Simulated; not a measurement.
# Dielectric function of PbO

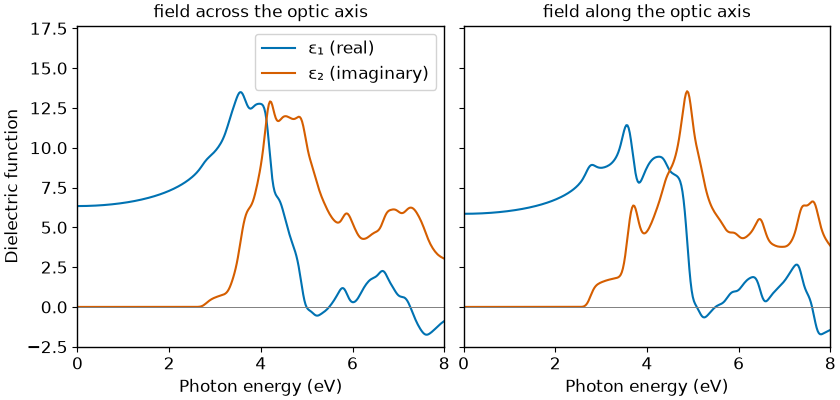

Litharge (PbO), space group P4/nmm (No. 129); a = 3.978 Å and c = 5.026 Å. The run used r²SCAN, for independent particles, on a mesh of 8 × 8 × 8 k-points with the bands interpolated in between, with Gaussian lines of 0.17 eV full width.

With the ions held still, the dielectric constant at zero frequency is 6.34 with the field across the optic axis; its root, 2.52, is the refractive index between the lattice vibrations and the gap. ε₂ is largest at 4.2 eV, where it reaches 12.9, with a further clear peak at 7.3 eV. ε₁ first turns negative at 5.0 eV. With the field along the optic axis, ε₁ starts from 5.85 (an index of 2.42). ε₂ is largest at 4.9 eV, where it reaches 13.5, with further clear peaks at 3.7, 6.5 and 7.6 eV. ε₁ first turns negative at 5.1 eV. The smallest vertical gap is 2.73 eV; what little ε₂ shows below it comes from the line width.

The attraction between electron and hole is left out; it would move strength to lower energies. Local fields are left out too. The smallest gap of all, 1.58 eV, is indirect; the weak absorption that sets in there needs phonons and is missing here. r²SCAN as a rule gives too small gaps, so direct absorption probably starts at a higher energy in the real crystal. Spin–orbit coupling, sizeable for Pb, isn't included.

Values given without a source come from calculations.

Measured cost: 42 s on 4 threads of Arm Neoverse V1, shared host (SCF, optical response and bands, r2SCAN, PbO, 4 atoms, k-mesh 6×6×5, cutoff 500 eV, dense mesh 8×8×8).
